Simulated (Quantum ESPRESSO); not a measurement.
**CaSe (Fm-3m): functionals and potentials for phonons**

Wanted: the same phonon run on CaSe (Fm-3m) at several levels.

Calculated with Quantum ESPRESSO 7.5; DFT LDA, scalar-relativistic, plane waves, GBRV ultrasoft pseudopotentials.

The database entry behind the starting cell differs from later determinations by our own check (0.1 to 0.3 % short, probably kX units), so it need not match the best structure at ambient conditions.

## Step 1: The starting structure

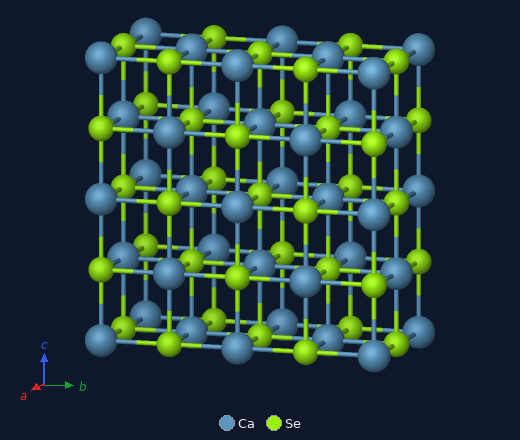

The starting structure, seen slightly off an axis (calcium blue, selenium green). 1×2×2 cells are drawn. This picture shows the conventional cell, with its axes. Some periodic images of atoms are drawn too.

## Step 2: A first look

A cheap run with smearing and empty bands tells whether the crystal has a gap, which decides between fixed occupations and smearing later on.

File probe.in:

```
&control
   calculation = 'scf'
   prefix = 'x'
   outdir = './tmp'
   pseudo_dir = './pseudo'
   tprnfor = .true.
   tstress = .true.
   verbosity = 'high'
/
&system
   ibrav = 0
   nat = 2
   ntyp = 2
   ecutwfc = 40.0
   ecutrho = 240.0
   occupations = 'smearing'
   smearing = 'gaussian'
   degauss = 0.01
/
&electrons
   conv_thr = 1.0d-07
   mixing_beta = 0.7
   electron_maxstep = 100
/
ATOMIC_SPECIES
 Ca     40.0780  Ca.upf
 Se     78.9710  Se.upf
CELL_PARAMETERS angstrom
     0.000000000    2.956000000    2.956000000
     2.956000000    0.000000000    2.956000000
     2.956000000    2.956000000    0.000000000
ATOMIC_POSITIONS crystal
 Ca     0.000000000   0.000000000   0.000000000
 Se     0.500000000   0.500000000   0.500000000
K_POINTS automatic
 6 6 6 0 0 0
```

Run with:

```sh
$ OMP_NUM_THREADS=1 mpirun -n 4 pw.x -nk 4 -in probe.in > probe.out
```

Output:

```text
[banners, grids, parts of the stress and lines that vanish by symmetry left out]
Program PWSCF v.7.5
     Message from routine setup:
     using ibrav=0 with symmetry is DISCOURAGED, use correct ibrav instead
[...]
kinetic-energy cutoff     =      40.0000  Ry
     charge density cutoff     =     240.0000  Ry
     scf convergence threshold =      1.0E-07
[...]
Exchange-correlation= SLA  PZ   NOGX NOGC
                           (   1   1   0   0   0   0   0)
[...]
48 Sym. Ops., with inversion, found
[...]
(     0          1          0      )
                  (     0          0          1      )
[...]
( -0.0000000  1.0000000  0.0000000 )
                  ( -0.0000000  0.0000000  1.0000000 )
[...]
(     1          0         -1      )
                  (     0          0         -1      )
[...]
(  0.0000000 -1.0000000 -0.0000000 )
[...]
(    -1          1          0      )
                  (     0          1         -1      )
[...]
( -1.0000000  0.0000000 -0.0000000 )
                  ( -0.0000000  1.0000000 -0.0000000 )
[...]
number of k points=    16  Gaussian smearing, width (Ry)=  0.0100
[...]
End of self-consistent calculation
[...]
the Fermi energy is     7.0712 ev
!    total energy              =    -118.40402745 Ry
[...]
convergence has been achieved in   6 iterations
[...]
atom    1 type  1   force =     0.00000000    0.00000000   -0.00000000
     atom    2 type  2   force =    -0.00000000   -0.00000000    0.00000000
[...]
Total force =     0.000000     Total SCF correction =     0.000000
[...]
total   stress  (Ry/bohr**3)                   (kbar)     P=      -31.21
[...]
XML data file, charge density, pseudopotentials, collected wavefunctions

   JOB DONE.
```

It took 3.7 s on 4 MPI ranks of Intel Xeon at 2.70GHz, shared host; 13 s of CPU time.

Read from the output:

| Property | Result |
| --- | --- |
| volume per atom | 25.83 Å³ |
| pressure | -3.121 GPa |
| gap on the k-mesh | 1.866 eV |

A gap of 1.9 eV opens on this mesh, so the crystal is taken as an insulator; the start stands at -3.1 GPa.

## Step 3: Relaxing the cell and atoms

The relaxation runs at a cutoff a fifth above that of the response, since stress converges more slowly with the basis than frequencies do. Forces and stress are brought to rest with tight thresholds.

File relax.in:

```
&control
   calculation = 'vc-relax'
   prefix = 'x'
   outdir = './tmp'
   pseudo_dir = './pseudo'
   tprnfor = .true.
   tstress = .true.
   forc_conv_thr = 2.0d-05
   etot_conv_thr = 1.0d-07
   nstep = 40
/
&system
   ibrav = 0
   nat = 2
   ntyp = 2
   ecutwfc = 48
   ecutrho = 288.0
   occupations = 'fixed'
   nbnd = 10
/
&electrons
   conv_thr = 1.0d-11
   mixing_beta = 0.7
   electron_maxstep = 100
/
&ions
/
&cell
   press_conv_thr = 0.2
/
ATOMIC_SPECIES
 Ca     40.0780  Ca.upf
 Se     78.9710  Se.upf
CELL_PARAMETERS angstrom
     0.000000000    2.956000000    2.956000000
     2.956000000    0.000000000    2.956000000
     2.956000000    2.956000000    0.000000000
ATOMIC_POSITIONS crystal
 Ca     0.000000000   0.000000000   0.000000000
 Se     0.500000000   0.500000000   0.500000000
K_POINTS automatic
 8 8 8 0 0 0
```

Run with:

```sh
$ OMP_NUM_THREADS=1 mpirun -n 4 pw.x -nk 4 -in relax.in > relax.out
```

Output:

```text
[banners, grids, parts of the stress and lines that vanish by symmetry left out]
[banner, memory and clock lines left out]
Program PWSCF v.7.5

[...]
kinetic-energy cutoff     =      48.0000  Ry
     charge density cutoff     =     288.0000  Ry
     scf convergence threshold =      1.0E-11
[...]
energy convergence thresh.=      1.0E-07
     force convergence thresh. =      2.0E-05
     press convergence thresh. =      2.0E-01
     Exchange-correlation= SLA  PZ   NOGX NOGC
                           (   1   1   0   0   0   0   0)
[...]
48 Sym. Ops., with inversion, found
[...]
number of k points=    29
[...]
End of self-consistent calculation
[...]
highest occupied, lowest unoccupied level (ev):     5.7685    7.6367
!    total energy              =    -118.40423632 Ry
[...]
convergence has been achieved in  10 iterations
[...]
atom    1 type  1   force =    -0.00000000   -0.00000000    0.00000000
     atom    2 type  2   force =     0.00000000    0.00000000   -0.00000000
     Total force =     0.000000     Total SCF correction =     0.000000
[...]
total   stress  (Ry/bohr**3)                   (kbar)     P=      -31.20
[...]
number of bfgs steps    =   0
[...]
CELL_PARAMETERS (angstrom)
[...]
ATOMIC_POSITIONS (crystal)
Ca               0.0000000000        0.0000000000       -0.0000000000
Se               0.5000000000        0.5000000000        0.5000000000
[...]
New effective cutoffs (rho, wfc):  290.27   48.49
[...]
End of self-consistent calculation
[...]
highest occupied, lowest unoccupied level (ev):     5.9375    7.7664
!    total energy              =    -118.40526577 Ry
[...]
convergence has been achieved in   8 iterations
[...]
atom    1 type  1   force =    -0.00000000    0.00000000   -0.00000000
     atom    2 type  2   force =     0.00000000   -0.00000000    0.00000000
     Total force =     0.000000     Total SCF correction =     0.000000
[...]
total   stress  (Ry/bohr**3)                   (kbar)     P=      -23.91
[...]
number of bfgs steps    =   1
[...]
CELL_PARAMETERS (angstrom)
[...]
ATOMIC_POSITIONS (crystal)
Ca              -0.0000000000       -0.0000000000        0.0000000000
Se               0.5000000000        0.5000000000        0.5000000000
[...]
New effective cutoffs (rho, wfc):  294.96   49.28
[...]
End of self-consistent calculation
[...]
highest occupied, lowest unoccupied level (ev):     6.1987    7.9648
!    total energy              =    -118.40625429 Ry
[...]
convergence has been achieved in   9 iterations
[...]
atom    1 type  1   force =    -0.00000000    0.00000000   -0.00000000
     atom    2 type  2   force =     0.00000000   -0.00000000    0.00000000
     Total force =     0.000000     Total SCF correction =     0.000000
[...]
total   stress  (Ry/bohr**3)                   (kbar)     P=      -11.90
[...]
number of bfgs steps    =   2
[...]
CELL_PARAMETERS (angstrom)
[...]
ATOMIC_POSITIONS (crystal)
[...]
New effective cutoffs (rho, wfc):  299.58   50.05
[...]
End of self-consistent calculation
[...]
highest occupied, lowest unoccupied level (ev):     6.4581    8.1598
!    total energy              =    -118.40654626 Ry
[...]
convergence has been achieved in  10 iterations
[...]
atom    1 type  1   force =     0.00000000   -0.00000000   -0.00000000
     atom    2 type  2   force =     0.00000000    0.00000000    0.00000000
     Total force =     0.000000     Total SCF correction =     0.000000
[...]
total   stress  (Ry/bohr**3)                   (kbar)     P=        0.95
[...]
number of bfgs steps    =   3
[...]
CELL_PARAMETERS (angstrom)
[...]
ATOMIC_POSITIONS (crystal)
[...]
New effective cutoffs (rho, wfc):  299.24   49.99
[...]
End of self-consistent calculation
[...]
highest occupied, lowest unoccupied level (ev):     6.4389    8.1454
!    total energy              =    -118.40654800 Ry
[...]
convergence has been achieved in   9 iterations
[...]
atom    1 type  1   force =    -0.00000000   -0.00000000    0.00000000
     atom    2 type  2   force =     0.00000000    0.00000000    0.00000000
     Total force =     0.000000     Total SCF correction =     0.000000
[...]
total   stress  (Ry/bohr**3)                   (kbar)     P=       -0.03
[...]
number of bfgs steps    =   4
[...]
small trust_radius: resetting bfgs history
[...]
CELL_PARAMETERS (angstrom)
[...]
ATOMIC_POSITIONS (crystal)
[...]
New effective cutoffs (rho, wfc):  299.24   49.99
[...]
End of self-consistent calculation
[...]
highest occupied, lowest unoccupied level (ev):     6.4391    8.1455
!    total energy              =    -118.40654800 Ry
[...]
convergence has been achieved in   3 iterations
[...]
atom    1 type  1   force =     0.00000000    0.00000000   -0.00000000
     atom    2 type  2   force =     0.00000000   -0.00000000   -0.00000000
     Total force =     0.000000     Total SCF correction =     0.000000
[...]
total   stress  (Ry/bohr**3)                   (kbar)     P=       -0.02
[...]
bfgs converged in   6 scf cycles and   5 bfgs steps
[...]
End of BFGS Geometry Optimization
     Final enthalpy           =    -118.4065479967 Ry
     File ./tmp/x.bfgs deleted, as requested
[...]
CELL_PARAMETERS (angstrom)
[...]
ATOMIC_POSITIONS (crystal)
Ca              -0.0000000000       -0.0000000000        0.0000000000
Se               0.5000000000        0.5000000000        0.5000000000
[...]
Final scf calculation at the relaxed structure.
[...]
kinetic-energy cutoff     =      48.0000  Ry
     charge density cutoff     =     288.0000  Ry
     scf convergence threshold =      1.0E-13
[...]
press convergence thresh. =      2.0E-01
     Exchange-correlation= SLA  PZ   NOGX NOGC
                           (   1   1   0   0   0   0   0)
[...]
48 Sym. Ops., with inversion, found
[...]
number of k points=    29
[...]
c_bands:  1 eigenvalues not converged
     c_bands:  1 eigenvalues not converged
[...]
End of self-consistent calculation
[...]
highest occupied, lowest unoccupied level (ev):     6.4391    8.1456
!    total energy              =    -118.40652912 Ry
[...]
convergence has been achieved in  12 iterations
[...]
atom    1 type  1   force =     0.00000000    0.00000000   -0.00000000
     atom    2 type  2   force =    -0.00000000   -0.00000000    0.00000000
     Total force =     0.000000     Total SCF correction =     0.000000
[...]
total   stress  (Ry/bohr**3)                   (kbar)     P=       -0.05
[...]
XML data file, charge density, pseudopotentials, collected wavefunctions
```

Run time: 27 s. Hardware: 4 MPI ranks.

The steps of the relaxation:

```csv
step,energy less that of the first step (eV),largest force (eV/Å),pressure (GPa),volume (Å³)
1,0.0000,0.0000,-3.12,51.66
2,-0.0140,0.0000,-2.39,50.84
3,-0.0275,0.0000,-1.19,49.63
4,-0.0314,0.0000,0.10,48.49
5,-0.0315,0.0000,0.00,48.57
6,-0.0315,0.0000,0.00,48.57
7,-0.0312,0.0000,-0.01,48.57
```

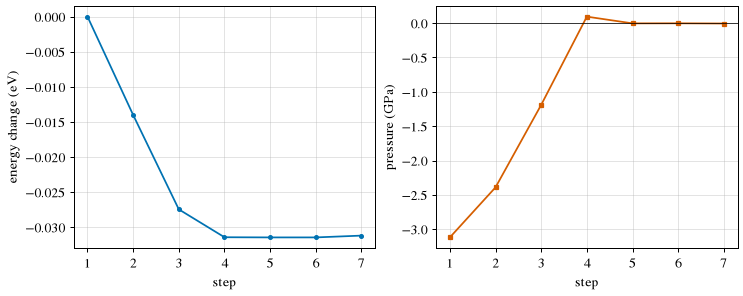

Energy and pressure along the relaxation.

```csv
"conventional cell, symmetrised",before,after,change
a (Å),5.912,5.792,-2.0 %
b (Å),5.912,5.792,-2.0 %
c (Å),5.912,5.792,-2.0 %
volume (Å³/atom),25.83,24.29,-6.0 %
```

Final coordinates:

```cif
data_structure
_symmetry_space_group_name_H-M 'P 1'
_symmetry_Int_Tables_number 1
_cell_length_a 4.0954
_cell_length_b 4.0954
_cell_length_c 4.0954
_cell_angle_alpha 60.000
_cell_angle_beta 60.000
_cell_angle_gamma 60.000
_cell_volume 48.57
loop_
_atom_site_label
_atom_site_type_symbol
_atom_site_fract_x
_atom_site_fract_y
_atom_site_fract_z
_atom_site_occupancy
Ca1 Ca 0.00000 0.00000 0.00000 1
Se2 Se 0.50000 0.50000 0.50000 1
```

The last row of the table of steps is pw.x's closing run on a basis chosen anew for the final cell, so its energy can jump.

Read from the output:

| Item | Value |
| --- | --- |
| volume per atom | 24.29 Å³ |
| pressure | -0.005 GPa |
| gap on the k-mesh | 1.707 eV |

The volume changes by -6.0 % from the cell with which this run began.

## Step 4: Ground state

The response is built on this ground state, so it is converged far tighter than an energy would need. With a gap, occupations are fixed, which also allows the response to an electric field.

File scf.in:

```
&control
   calculation = 'scf'
   prefix = 'x'
   outdir = './tmp'
   pseudo_dir = './pseudo'
   tprnfor = .true.
   tstress = .true.
/
&system
   ibrav = 0
   nat = 2
   ntyp = 2
   ecutwfc = 40.0
   ecutrho = 240.0
   occupations = 'fixed'
   nbnd = 10
/
&electrons
   conv_thr = 1.0d-12
   mixing_beta = 0.7
   electron_maxstep = 100
/
ATOMIC_SPECIES
 Ca     40.0780  Ca.upf
 Se     78.9710  Se.upf
CELL_PARAMETERS angstrom
     0.000000000    2.895880319    2.895880319
     2.895880319    0.000000000    2.895880319
     2.895880319    2.895880319    0.000000000
ATOMIC_POSITIONS crystal
 Ca     0.000000000   0.000000000   0.000000000
 Se     0.500000000   0.500000000   0.500000000
K_POINTS automatic
 8 8 8 0 0 0
```

Run with:

```sh
$ OMP_NUM_THREADS=1 mpirun -n 4 pw.x -nk 4 -in scf.in > scf.out
```

Output:

```text
[banners, grids, parts of the stress and lines that vanish by symmetry left out]
[banner, memory and clock lines left out]
Program PWSCF v.7.5

[...]
kinetic-energy cutoff     =      40.0000  Ry
     charge density cutoff     =     240.0000  Ry
     scf convergence threshold =      1.0E-12
[...]
Exchange-correlation= SLA  PZ   NOGX NOGC
                           (   1   1   0   0   0   0   0)
[...]
48 Sym. Ops., with inversion, found
[...]
number of k points=    29
[...]
End of self-consistent calculation
[...]
highest occupied, lowest unoccupied level (ev):     6.4392    8.1456
!    total energy              =    -118.40639134 Ry
[...]
convergence has been achieved in  12 iterations
[...]
atom    1 type  1   force =    -0.00000000   -0.00000000    0.00000000
     atom    2 type  2   force =    -0.00000000    0.00000000    0.00000000
     Total force =     0.000000     Total SCF correction =     0.000000
[...]
total   stress  (Ry/bohr**3)                   (kbar)     P=       -0.19
[...]
XML data file, charge density, pseudopotentials, collected wavefunctions
```

Run time: 5.2 s. Hardware: 4 MPI ranks; 20 s of CPU time.

Read from the output:

- pressure: -0.019 GPa
- gap on the k-mesh: 1.706 eV

The cell stands at -0.019 GPa, close enough for phonons.

(Part 1 of 4 ends here.)

[Host names and launcher messages were left out of these logs when they were recorded.]

[Logs are printed without paths, hosts, clocks, repeated set-up lines and the standing remarks that a program may print on its own settings, such as how far it seeks lower states.]

[Hosts, paths, dates, database ids (printed as entryN), source tags and the programs' standing remarks are cut or masked in the printed files.]
